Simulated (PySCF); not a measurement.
# Cl2 (SMILES ClCl): a chain of runs

Wanted: a series of 19 runs (PBE0-D4/def2-TZVP, CCSD(T)/def2-TZVPP, RI-MP2/def2-QZVPP, PBE-D4/def2-TZVPP, r2SCAN-D4/def2-TZVPP, B3LYP-D4/def2-TZVPP, PBE0-D4/def2-TZVPP, wB97M-V/def2-TZVPP, and more) of Cl2. Input form: a Python script.

The calculation is run with PySCF 2.14.0.

1 further run of the same task is left out (for a faulty analytic Hessian).

**Measured values to compare with.**

NIST CCCBDB quotes, for the gas: vertical ionisation energy 11.49 eV.

How close the calculation comes is told below.

## Step 1: The system as given

Cl2 has 2 atoms, charge 0, and is taken as a singlet. As SMILES, `ClCl`. All atoms were displaced at random from a relaxed shape. The run starts from this shape.

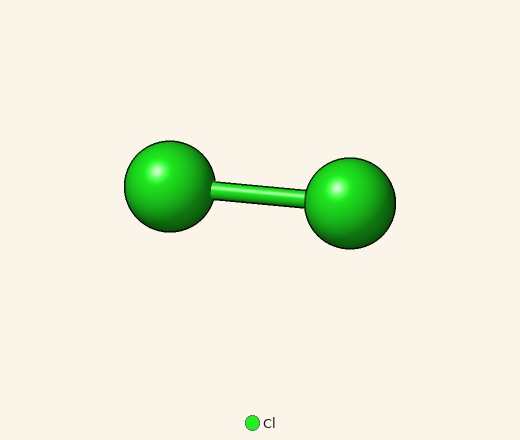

The structure, seen from a chosen angle (chlorine green).

## Step 2: A structure relaxation at PBE0-D4/def2-TZVP (density fitting with def2-universal-jkfit) (run 1)

start.xyz

```xyz
2

Cl     0.804769    -0.294034     0.405423
Cl    -0.859299     0.329956    -0.449940
```

input.py

```python
from pyscf import gto, dft
from pyscf.geomopt.geometric_solver import kernel as optimise

mol = gto.M(
    atom='start.xyz',
    verbose=3,
    charge=0,
    basis='def2-tzvp',
    max_memory=1860,
)

ks = dft.RKS(mol)
ks.xc = 'pbe0'
ks = ks.density_fit(auxbasis='def2-universal-jkfit')
ks.disp = 'd4'
ks.conv_tol = 1e-09
ks.max_cycle = 100
ks.grids.level = 4
converged, mol_eq = optimise(ks, maxsteps=100)
print('converged:', converged)
print(mol_eq.tostring())

ks.reset(mol_eq)
mol = mol_eq
ks.kernel()
etot = ks.e_tot
print('E(%s) = %.9f' % ('PBE0', etot))
```

The run is started by

```console
$ OMP_NUM_THREADS=1 python input.py
```

What it wrote:

```text
maxiter                   100
----------------------------------------------------------
Custom engine selected.
Bonds will be generated from interatomic distances less than 1.20 times sum of covalent radii
6 internal coordinates being used (instead of 6 Cartesians)
Internal coordinate system (atoms numbered from 1):
Distance 1-2
Translation-X 1-2
Translation-Y 1-2
Translation-Z 1-2
Rotation-A 1-2
Rotation-B 1-2
Rotation-C 1-2
> ===== Optimization Info: ====
> Job type: Energy minimization
> Maximum number of optimization cycles: 100
> Initial / maximum trust radius (Angstrom): 0.100 / 0.300
> Convergence Criteria:
> Will converge when all 5 criteria are reached:
>  |Delta-E| < 1.00e-06
>  RMS-Grad  < 3.00e-04
>  Max-Grad  < 4.50e-04
>  RMS-Disp  < 1.20e-03
>  Max-Disp  < 1.80e-03
> === End Optimization Info ===

[... 6 lines left out ...]
WARN: Mole.unit (angstrom) is changed to Bohr
[... 1 line left out ...]
converged SCF energy = -920.090277124683
[... 6 lines left out ...]
Step    0 : Gradient = 4.339e-03/4.339e-03 (rms/max) Energy = -920.0902771247
[... 7 lines left out ...]
converged SCF energy = -920.090311728326
[... 14 lines left out ...]
converged SCF energy = -920.090318354129
[... 9 lines left out ...]
Geometry optimization cycle 4
Cartesian coordinates (Angstrom)
 Atom        New coordinates             dX        dY        dZ
  Cl   0.809005  -0.296031   0.407399    0.000032 -0.000124 -0.000039
  Cl  -0.863535   0.331953  -0.451916   -0.000032  0.000124  0.000039
converged SCF energy = -920.090318362689
--------------- DFRKS_Scanner gradients ---------------
         x                y                z
0 Cl     0.0000017887     0.0000038364     0.0000031403
1 Cl    -0.0000017887    -0.0000038364    -0.0000031403
----------------------------------------------
cycle 4: E = -920.090318363  dE = -8.56039e-09  norm(grad) = 7.4537e-06
Step    3 : Displace = 4.985e-05/4.985e-05 (rms/max) Trust = 2.000e-01 (+) Grad = 5.271e-06/5.271e-06 (rms/max) E (change) = -920.0903183627 (-8.560e-09) Quality = 1.678
Hessian Eigenvalues: 4.99556e-02 5.00000e-02 5.00000e-02 ... 5.00000e-02 5.00000e-02 2.23645e-01
Converged! =D

converged: True
Cl          0.80900513       -0.29603071        0.40739862
Cl         -0.86353513        0.33195271       -0.45191562
converged SCF energy = -920.090318362686
E(PBE0) = -920.090318363
```

Wall time 15 s (1 thread of Arm Neoverse V1, shared host); peak memory 0.65 GiB.

The path in brief:

```csv
step,energy from the first frame kept (eV),largest force (eV/Å)
0,0.0000,0.2231
1,-0.0009,0.0885
2,-0.0011,0.0022
3,-0.0011,0.0003
```

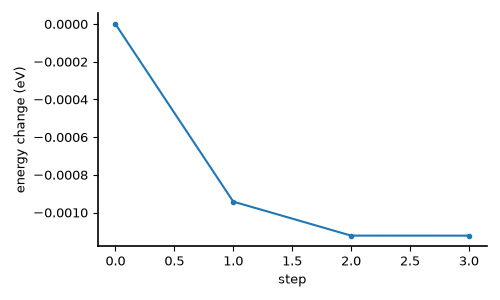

Energy along the run.

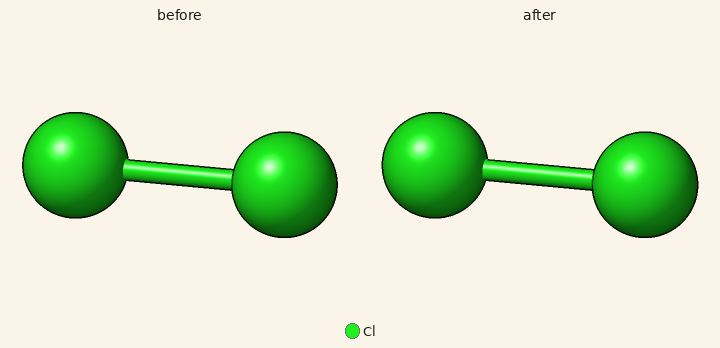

Before and after, at one scale.

After the run. Bond lengths: Cl1–Cl2 1.982 Å.

## Step 3: A single-point energy at CCSD(T)/def2-TZVPP (run 3)

input.xyz

```xyz
2

Cl     0.809005    -0.296031     0.407399
Cl    -0.863535     0.331953    -0.451916
```

calc.py

```python
# ClCl
from pyscf import gto, cc

molecule = gto.M(
    atom='input.xyz',
    verbose=3,
    basis='def2-tzvpp',
    max_memory=1860,
)

mf = molecule.RHF()
mf.conv_tol = 1e-10
mf.kernel()
if not mf.converged:
    mf = mf.newton().run(mf.mo_coeff, mf.mo_occ)

mycc = cc.CCSD(mf, frozen=10)
mycc.kernel()
e_t = mycc.ccsd_t()
energy = mycc.e_tot + e_t
print(f'total energy: {energy:.8f} hartree')
```

The run is started by

```console
$ OMP_NUM_THREADS=1 python calc.py
```

What it wrote:

```text
converged SCF energy = -918.983039361485
E(CCSD) = -919.3956714165693  E_corr = -0.4126320550846075
CCSD(T) correction = -0.0178333274985246
total energy: -919.41350474 hartree
```

Wall time 11 s (1 thread of Arm Neoverse V1, shared host); peak memory 0.33 GiB.

Runs 4 to 17 aren't shown in full; the table further down has their settings and results.

## Step 4: The doublet cation: the energy at UPBE0-D4/def2-TZVPP (run 18)

input.py

```python
from pyscf import gto, dft

system = gto.M(
    atom=[
    ('Cl', (0.809005, -0.296031, 0.407399)),
    ('Cl', (-0.863535, 0.331953, -0.451916)),
],
    verbose=3,
    charge=1,
    spin=1,
    basis='def2-tzvpp',
    max_memory=1860,
)

calc0 = dft.UKS(system)
calc0.xc = 'pbe0'
calc0.conv_tol = 1e-10
calc0.disp = 'd4'
calc0.grids.level = 5
calc0.kernel()
if not calc0.converged:
    calc0 = calc0.newton().run(calc0.mo_coeff, calc0.mo_occ)

e_tot = calc0.e_tot
print('E(%s) = %.9f' % ('PBE0', e_tot))
```

The run is started by

```console
$ OMP_NUM_THREADS=1 python input.py
```

What it wrote:

```text
converged SCF energy = -919.670524907427  <S^2> = 0.75487032  2S+1 = 2.0048644
E(PBE0) = -919.670524907
```

Run time: 9.9 s. Hardware: 1 thread of Arm Neoverse V1, shared host; peak memory 0.4 GiB.

Run 19 isn't shown in full; the table further down has it.

## Step 5: The doublet cation: the energy at UB3LYP/6-31G(d) (spherical functions) (run 20)

geometry.xyz

```xyz
2

Cl     0.809005    -0.296031     0.407399
Cl    -0.863535     0.331953    -0.451916
```

run.py

```python
from pyscf import gto, dft

mol = gto.Mole()
mol.atom = 'geometry.xyz'
mol.basis = '6-31g*'
mol.spin = 1
mol.max_memory = 1860
mol.verbose = 3
mol.charge = 1
mol.build()

mf = dft.UKS(mol)
mf.xc = 'b3lyp'
mf.conv_tol = 1e-10
mf.grids.level = 5
mf.kernel()
if not mf.converged:
    mf = mf.newton().run(mf.mo_coeff, mf.mo_occ)

e_tot = mf.e_tot
print(f'total energy: {e_tot:.8f} hartree')
```

The run is started by

```console
$ OMP_NUM_THREADS=1 python run.py
```

What it wrote:

```text
WARN: HOMO -0.313652432655235 >= LUMO -0.313652432655241

converged SCF energy = -919.918856439257  <S^2> = 0.75219296  2S+1 = 2.0021918
total energy: -919.91885644 hartree
```

Run time: 3.9 s. Hardware: 1 thread of Arm Neoverse V1, shared host; peak memory 0.23 GiB.

## Step 6: All runs side by side

```csv
run,level,task,integral approximation,partner,energy (Eh),dipole moment (D) of the reference,HOMO energy (eV),LUMO energy (eV),wall time
1,PBE0-D4/def2-TZVP (density fitting with def2-universal-jkfit),optimise,def2-universal-jkfit,base,-920.090318,0.00,-8.65,-3.00,15 s
3,CCSD(T)/def2-TZVPP,energy,none,base,-919.413505,0.00,-12.02,1.23,11 s
4,RI-MP2/def2-QZVPP (density fitting with def2-universal-jkfit),energy,def2-universal-jkfit,base,-919.430808,0.00,-12.05,1.02,1.6 s
5,PBE-D4/def2-TZVPP,energy,none,base,-920.022176,0.00,-7.21,-4.08,4.8 s
6,r2SCAN-D4/def2-TZVPP,energy,none,base,-920.328365,0.00,-7.55,-3.99,9 s
7,B3LYP-D4/def2-TZVPP,energy,none,base,-920.423630,0.00,-8.37,-3.25,5.4 s
8,PBE0-D4/def2-TZVPP,energy,none,base,-920.090465,0.00,-8.65,-3.00,5.7 s
9,wB97M-V/def2-TZVPP,energy,none,base,-920.346646,0.00,-10.90,-0.66,18 s
10,B2PLYP/def2-TZVPP,energy,none,base,-920.131345,0.00,-9.89,-1.43,5.7 s
11,SVWN5/def2-TZVPP,energy,none,base,-917.431977,0.00,-7.33,-4.31,3.6 s
12,M06-2X/def2-TZVPP,energy,none,base,-920.359993,0.00,-10.01,-1.80,10 s
13,B3LYP/6-31G* (spherical functions),energy,none,base,-920.341625,0.00,-8.40,-3.35,2.5 s
14,HF/STO-3G,energy,none,base,-909.111047,0.00,-11.06,3.70,0.73 s
15,UCCSD(T)/def2-TZVPP,energy,none,cation,-918.994788,–,-20.22,-10.15,45 s
16,UPBE-D4/def2-TZVPP,energy,none,cation,-919.612203,–,-15.22,-15.12,11 s
17,UB3LYP-D4/def2-TZVPP,energy,none,cation,-920.004643,–,-16.44,-14.44,10 s
18,UPBE0-D4/def2-TZVPP,energy,none,cation,-919.670525,–,-16.72,-14.20,9.9 s
19,U-wB97M-V/def2-TZVPP,energy,none,cation,-919.924150,–,-18.98,-12.10,32 s
20,UB3LYP/6-31G* (spherical functions),energy,none,cation,-919.918856,–,-16.53,-14.62,3.9 s
```

## Step 7: Results

```
                                                               quantity          value
                                   doublet cation, run 20: total energy  -919.91886 Eh
             doublet cation, run 20: HOMO energy (highest over α and β)      -16.53 eV
              doublet cation, run 20: LUMO energy (lowest over α and β)      -14.62 eV
                                           doublet cation, run 20: ⟨S²⟩          0.752
 vertical ionisation energy (to the doublet cation), CCSD(T)/def2-TZVPP      11.394 eV
  vertical ionisation energy (to the doublet cation), PBE-D4/def2-TZVPP      11.156 eV
vertical ionisation energy (to the doublet cation), B3LYP-D4/def2-TZVPP      11.401 eV
 vertical ionisation energy (to the doublet cation), PBE0-D4/def2-TZVPP      11.427 eV
 vertical ionisation energy (to the doublet cation), wB97M-V/def2-TZVPP      11.497 eV
       vertical ionisation energy (to the doublet cation), B3LYP/6-31G*      11.504 eV
```

In words: At CCSD(T)/def2-TZVPP: removing an electron at fixed nuclei costs 11.39 eV (1099 kJ/mol). The measured vertical value is 11.49 eV (NIST CCCBDB): this level is 0.10 eV (0.8 %) too low. At PBE-D4/def2-TZVPP: the vertical ionisation energy comes to 11.16 eV (1076 kJ/mol). The negative HOMO energy of the first species, 7.21 eV, lies 3.95 eV below that difference. The measured vertical value is 11.49 eV (NIST CCCBDB): this level is 0.33 eV (2.9 %) too low. At B3LYP-D4/def2-TZVPP: removing an electron at fixed nuclei costs 11.40 eV (1100 kJ/mol). Totals of different functionals can't be ranked against each other. In run 14 the basis is minimal, so the values are rough. All runs together took 3.4 min, the longest 45 s.
